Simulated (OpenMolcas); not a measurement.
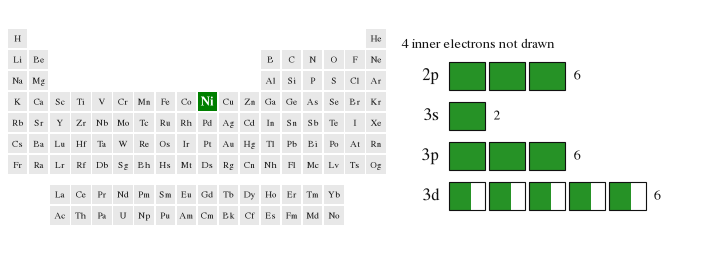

Left, the place of nickel in the periodic table; right, the outer shells of the leading configuration of the lowest level: a box for each of the 2l + 1 orbitals, shaded by the share of the shell that is filled, with the electron count at the right.

## Multiconfigurational calculation for Ni⁴⁺ (part 1 of 2)

- system: Ni⁴⁺, among 6 point charges of −2.2 e at 1.97 Å, octahedron (Oh), whose field is part of the energies.
- method: state-averaged CASSCF, active space 6 electrons in the shell 3d, basis ANO-RCC-VDZP, DKH2 scalar Hamiltonian, spin-orbit coupling by RASSI with atomic mean-field integrals (OpenMolcas)

## The input
```
&GATEWAY
Coord
1

Ni 0.0 0.0 0.0
Basis=ANO-RCC-VDZP
Group=XYZ
NoMove
AngMom=0.0 0.0 0.0
AMFI
XField
3 Angstrom 0
1.970000 0.000000 0.000000 -2.200000
0.000000 1.970000 0.000000 -2.200000
0.000000 0.000000 1.970000 -2.200000
&SEWARD
&RASSCF
FileOrb=start.orb
Symmetry=1
Spin=5
nActEl=6 0 0
Inactive=3 6
Ras2=5 0
CIRoot=5 5 1
SDav=5
CIMx=300
Iter=120 100
PrWF=0.3
OrbListing=Nothing
MaxOrb=0
>>> COPY $Project.JobIph JOB001
&RASSCF
FileOrb=start.orb
Symmetry=1
Spin=3
nActEl=6 0 0
Inactive=3 6
Ras2=5 0
CIRoot=45 45 1
SDav=45
CIMx=300
Iter=120 100
PrWF=0.3
OrbListing=Nothing
MaxOrb=0
>>> COPY $Project.JobIph JOB002
&RASSCF
FileOrb=start.orb
Symmetry=1
Spin=1
nActEl=6 0 0
Inactive=3 6
Ras2=5 0
CIRoot=50 50 1
SDav=50
CIMx=300
Iter=120 100
PrWF=0.3
OrbListing=Nothing
MaxOrb=0
>>> COPY $Project.JobIph JOB003
&RASSI
NrOfJobIphs=3 5 45 50
1 2 3 4 5
1 2 3 4 5 6 7 8 9 10 11 12 13 14 15 16 17 18 19 20 21 22 23 24 25 26 27
28 29 30 31 32 33 34 35 36 37 38 39 40 41 42 43 44 45
1 2 3 4 5 6 7 8 9 10 11 12 13 14 15 16 17 18 19 20 21 22 23 24 25 26 27
28 29 30 31 32 33 34 35 36 37 38 39 40 41 42 43 44 45 46 47 48 49 50
IphNames
JOB001
JOB002
JOB003
EJob
SpinOrbit
DIPRint=1.0
SOCoupling=1000.0
Subsets=2
Property=9
'ANGMOM' 1 'ANGMOM' 2 'ANGMOM' 3 'MLTPL  1' 1 'MLTPL  1' 2 'MLTPL  1' 3
'AMFI' 1 'AMFI' 2 'AMFI' 3
SOProperty=3
'ANGMOM' 1 'ANGMOM' 2 'ANGMOM' 3
```

The file start.orb holds starting orbitals from an earlier step. A driver script formed the levels outside the program, from RASSI's spin-orbit matrix and the active-space energies, averaged over the components of each term or state.

Hardware: 1 thread of Intel Xeon (Emerald Rapids), 360 GiB of memory available, shared host.

Command:
```bash
OMP_NUM_THREADS=1 MOLCAS_MEM=1689 MOLCAS_PROJECT=a pymolcas a.inp > a.log  # once for each step of the input, in one work folder
```

## Log (extracts)
```
--- SEWARD ---
Basis set label: NI.ANO-RCC...5S4P2D1F.

      Electronic valence basis set:
      ------------------
      Associated Effective Charge  28.000000 au
      Associated Actual Charge     28.000000 au
      Nuclear Model: Point charge

      Shell  nPrim  nBasis  Cartesian Spherical Contaminant
         s      21       5        X
         p      15       4        X
         d      10       2                 X
         f       6       1                 X
                  Relativistic Douglas-Kroll-Hess integrals:
                    - DKH order of Hamiltonian: 2
                    - DKH order of Properties : 0
                  Atomic mean-field integrals
--- RASSCF ---
Wave function specifications:
      -----------------------------

      Number of closed shell electrons          18
      Number of electrons in active shells       6
      Max number of holes in RAS1 space          0
      Max nr of electrons in RAS3 space          0
      Number of inactive orbitals                9
      Number of active orbitals                  5
      Number of secondary orbitals              20
      Spin quantum number                      2.0
      State symmetry                             1
Orbital specifications:
      -----------------------

      Symmetry species                           1   2
                                                ag  au
      Frozen orbitals                            0   0
      Inactive orbitals                          3   6
      Active orbitals                            5   0
      RAS1 orbitals                              0   0
      RAS2 orbitals                              5   0
      RAS3 orbitals                              0   0
      Secondary orbitals                         7  13
      Deleted orbitals                           0   0
      Number of basis functions                 15  19
      Number of CSFs                             5
      Number of root(s) required                 5
      Iter CI   SX   CI       RASSCF       Energy    max ROT     max BLB   max BLB  Level Ln srch  Step   QN
          iter iter root      energy       change     param      element    value   shift minimum  type update
 Nr of preliminary CI iterations:   1
      Total energies have been shifted. Add                -1000.00 au
        1   1    5    0  -528.29729477    0.00E+00  -2.10E-01*   6  13 1  8.83E-01*  0.00   0.00    SX    NO
        2   1    5    0  -529.13864580   -8.41E-01*  3.95E-02    6  12 2  4.08E-01*  0.00   0.00    SX    NO
        3   1    5    0  -529.17488624   -3.62E-02*  3.33E-02    6  12 2 -9.94E-02*  0.00   0.00    SX    NO
        4   1    5    0  -529.18237762   -7.49E-03* -1.81E-02    6  12 2  7.54E-02*  0.00   0.00    SX    NO
        5   1    5    0  -529.18468743   -2.31E-03* -6.69E-03    6  12 2 -4.21E-02*  0.00   0.63    QN   YES
        6   1    4    0  -529.18599067   -1.30E-03* -3.10E-04    6  12 2 -1.20E-03*  0.00   1.04    QN   YES
        7   1    3    0  -529.18599265   -1.98E-06* -4.14E-06    6  12 2  5.73E-05   0.00   1.00    QN   YES
        8   1    3    0  -529.18599266   -1.32E-09  -6.26E-07    4  10 2  6.98E-06   0.00   1.15    QN   YES
      Convergence after  8 iterations
        9   1    3    0  -529.18599266   -1.98E-11  -6.26E-07    3   9 1 -2.05E-08   0.00   1.15    QN   YES
      Natural orbitals and occupation numbers for root  1
      sym 1:   2.000000   1.000000   1.000000   1.000000   1.000000
      Natural orbitals and occupation numbers for root  2
      sym 1:   1.000000   2.000000   1.000000   1.000000   1.000000
      Natural orbitals and occupation numbers for root  3
      sym 1:   1.000000   1.000000   1.000000   1.000000   2.000000
::    RASSCF root number  1 Total energy:  -1529.19103690
::    RASSCF root number  2 Total energy:  -1529.19103690
::    RASSCF root number  3 Total energy:  -1529.19103690
::    RASSCF root number  4 Total energy:  -1529.17842629
::    RASSCF root number  5 Total energy:  -1529.17842629
--- RASSCF ---
Wave function specifications:
      -----------------------------

      Number of closed shell electrons          18
      Number of electrons in active shells       6
      Max number of holes in RAS1 space          0
      Max nr of electrons in RAS3 space          0
      Number of inactive orbitals                9
      Number of active orbitals                  5
      Number of secondary orbitals              20
      Spin quantum number                      1.0
      State symmetry                             1
Orbital specifications:
      -----------------------

      Symmetry species                           1   2
                                                ag  au
      Frozen orbitals                            0   0
      Inactive orbitals                          3   6
      Active orbitals                            5   0
      RAS1 orbitals                              0   0
      RAS2 orbitals                              5   0
      RAS3 orbitals                              0   0
      Secondary orbitals                         7  13
      Deleted orbitals                           0   0
      Number of basis functions                 15  19
      Number of CSFs                            45
      Number of root(s) required                45
      Iter CI   SX   CI       RASSCF       Energy    max ROT     max BLB   max BLB  Level Ln srch  Step   QN
          iter iter root      energy       change     param      element    value   shift minimum  type update
 Nr of preliminary CI iterations:   1
      Total energies have been shifted. Add                -1000.00 au
        1   1    3    0  -528.98255150    0.00E+00  -8.66E-03    6  13 1 -2.40E-02*  0.00   0.00    SX    NO
        2   1    4    0  -528.98318658   -6.35E-04* -3.48E-03    6  10 2 -1.90E-02*  0.00   0.00    SX    NO
        3   1    4    0  -528.98330548   -1.19E-04* -2.29E-03    6  10 2  9.06E-03*  0.00   0.00    SX    NO
        4   1    4    0  -528.98334604   -4.06E-05*  1.35E-03    6  10 2 -5.72E-03*  0.00   0.00    SX    NO
        5   1    4    0  -528.98336067   -1.46E-05*  5.06E-04    6  10 2  3.40E-03*  0.00   0.63    QN   YES
        6   1    3    0  -528.98336886   -8.19E-06*  1.06E-06    6  13 1 -4.44E-06   0.00   1.00    QN   YES
        7   1    2    0  -528.98336886   -2.75E-11   2.14E-08    6  10 2 -2.28E-07   0.00   1.01    QN   YES
      Convergence after  7 iterations
        8   1    2    0  -528.98336886   -4.32E-12   2.14E-08    6  10 2 -3.18E-08   0.00   1.01    QN   YES
      Natural orbitals and occupation numbers for root  1
      sym 1:   1.655000   0.795441   0.656740   1.497004   1.395814
      Natural orbitals and occupation numbers for root  2
      sym 1:   0.851144   1.656177   0.602844   1.354871   1.534964
      Natural orbitals and occupation numbers for root  3
      sym 1:   0.532698   1.306343   0.924436   1.655925   1.580597
::    RASSCF root number  1 Total energy:  -1529.06203178
::    RASSCF root number  2 Total energy:  -1529.06203178
::    RASSCF root number  3 Total energy:  -1529.06203178
::    RASSCF root number  4 Total energy:  -1529.05819478
::    RASSCF root number  5 Total energy:  -1529.05819478
::    RASSCF root number  6 Total energy:  -1529.05819478
::    RASSCF root number  7 Total energy:  -1529.05228842
::    RASSCF root number  8 Total energy:  -1529.05228842
::    RASSCF root number  9 Total energy:  -1529.05228842
::    RASSCF root number 10 Total energy:  -1529.04993964
::    RASSCF root number 11 Total energy:  -1529.04993964
::    RASSCF root number 12 Total energy:  -1529.04052695
::    RASSCF root number 13 Total energy:  -1529.04052695
::    RASSCF root number 14 Total energy:  -1529.04052695
::    RASSCF root number 15 Total energy:  -1529.03380952
::    RASSCF root number 16 Total energy:  -1529.03380952
::    RASSCF root number 17 Total energy:  -1529.03380952
::    RASSCF root number 18 Total energy:  -1529.03054118
::    RASSCF root number 19 Total energy:  -1529.03054118
::    RASSCF root number 20 Total energy:  -1529.03054118
::    RASSCF root number 21 Total energy:  -1529.03030991
::    RASSCF root number 22 Total energy:  -1529.02396797
::    RASSCF root number 23 Total energy:  -1529.02396797
::    RASSCF root number 24 Total energy:  -1529.02396797
::    RASSCF root number 25 Total energy:  -1529.01805378
::    RASSCF root number 26 Total energy:  -1529.01805378
::    RASSCF root number 27 Total energy:  -1529.01295282
::    RASSCF root number 28 Total energy:  -1529.01295282
::    RASSCF root number 29 Total energy:  -1529.01295282
::    RASSCF root number 30 Total energy:  -1529.01268056
--- RASSCF ---
Wave function specifications:
      -----------------------------

      Number of closed shell electrons          18
      Number of electrons in active shells       6
      Max number of holes in RAS1 space          0
      Max nr of electrons in RAS3 space          0
      Number of inactive orbitals                9
      Number of active orbitals                  5
      Number of secondary orbitals              20
      Spin quantum number                      0.0
      State symmetry                             1
Orbital specifications:
      -----------------------

      Symmetry species                           1   2
                                                ag  au
      Frozen orbitals                            0   0
      Inactive orbitals                          3   6
      Active orbitals                            5   0
      RAS1 orbitals                              0   0
      RAS2 orbitals                              5   0
      RAS3 orbitals                              0   0
      Secondary orbitals                         7  13
      Deleted orbitals                           0   0
      Number of basis functions                 15  19
      Number of CSFs                            50
      Number of root(s) required                50
      Iter CI   SX   CI       RASSCF       Energy    max ROT     max BLB   max BLB  Level Ln srch  Step   QN
          iter iter root      energy       change     param      element    value   shift minimum  type update
 Nr of preliminary CI iterations:   1
      Total energies have been shifted. Add                -1000.00 au
        1   1    3    0  -528.88246582    0.00E+00  -4.20E-03    6  13 1 -1.17E-02*  0.00   0.00    SX    NO
        2   1    4    0  -528.88262457   -1.59E-04*  1.68E-03    4  12 2 -9.53E-03*  0.00   0.00    SX    NO
        3   1    4    0  -528.88265430   -2.97E-05*  1.11E-03    4  12 2  4.55E-03*  0.00   0.00    SX    NO
        4   1    4    0  -528.88266453   -1.02E-05* -6.55E-04    4  12 2 -2.88E-03*  0.00   0.00    SX    NO
        5   1    4    0  -528.88266823   -3.70E-06*  2.47E-04    4  12 2  1.71E-03*  0.00   0.62    QN   YES
        6   1    2    0  -528.88267032   -2.09E-06* -3.36E-07    6  13 1 -1.31E-06   0.00   1.00    QN   YES
        7   1    2    0  -528.88267032   -3.18E-12   1.59E-08    4  12 2 -1.60E-07   0.00   1.03    QN   YES
      Convergence after  7 iterations
        8   1    2    0  -528.88267032   -6.82E-13   1.59E-08    4  12 2 -1.53E-08   0.00   1.03    QN   YES
      Natural orbitals and occupation numbers for root  1
      sym 1:   0.240747   1.839502   0.240747   1.839502   1.839502
      Natural orbitals and occupation numbers for root  2
      sym 1:   1.202155   0.812816   0.413589   1.685660   1.885779
      Natural orbitals and occupation numbers for root  3
      sym 1:   1.869741   1.885993   0.237737   0.989293   1.017236
::    RASSCF root number  1 Total energy:  -1529.00422888
::    RASSCF root number  2 Total energy:  -1528.99838386
::    RASSCF root number  3 Total energy:  -1528.99838386
::    RASSCF root number  4 Total energy:  -1528.99838386
::    RASSCF root number  5 Total energy:  -1528.99270028
::    RASSCF root number  6 Total energy:  -1528.99270028
::    RASSCF root number  7 Total energy:  -1528.99270028
::    RASSCF root number  8 Total energy:  -1528.98472649
::    RASSCF root number  9 Total energy:  -1528.98472649
::    RASSCF root number 10 Total energy:  -1528.98367753
::    RASSCF root number 11 Total energy:  -1528.98243572
::    RASSCF root number 12 Total energy:  -1528.98243572
::    RASSCF root number 13 Total energy:  -1528.98243572
::    RASSCF root number 14 Total energy:  -1528.98102114
::    RASSCF root number 15 Total energy:  -1528.97800087
::    RASSCF root number 16 Total energy:  -1528.97800087
::    RASSCF root number 17 Total energy:  -1528.97800087
::    RASSCF root number 18 Total energy:  -1528.97445065
::    RASSCF root number 19 Total energy:  -1528.97445065
::    RASSCF root number 20 Total energy:  -1528.96769058
::    RASSCF root number 21 Total energy:  -1528.96769058
::    RASSCF root number 22 Total energy:  -1528.96769058
::    RASSCF root number 23 Total energy:  -1528.94024444
::    RASSCF root number 24 Total energy:  -1528.92998187
::    RASSCF root number 25 Total energy:  -1528.92998187
::    RASSCF root number 26 Total energy:  -1528.92998187
::    RASSCF root number 27 Total energy:  -1528.91851656
::    RASSCF root number 28 Total energy:  -1528.91851656
::    RASSCF root number 29 Total energy:  -1528.88635722
::    RASSCF root number 30 Total energy:  -1528.88421968
```

(Continued in part 2.) Outcome of the run: converged.

Cost: the OpenMolcas run behind this took 27 s of wall time on one thread of Intel Xeon Platinum 8559C (Emerald Rapids). The machine was shared, so the time is rough.
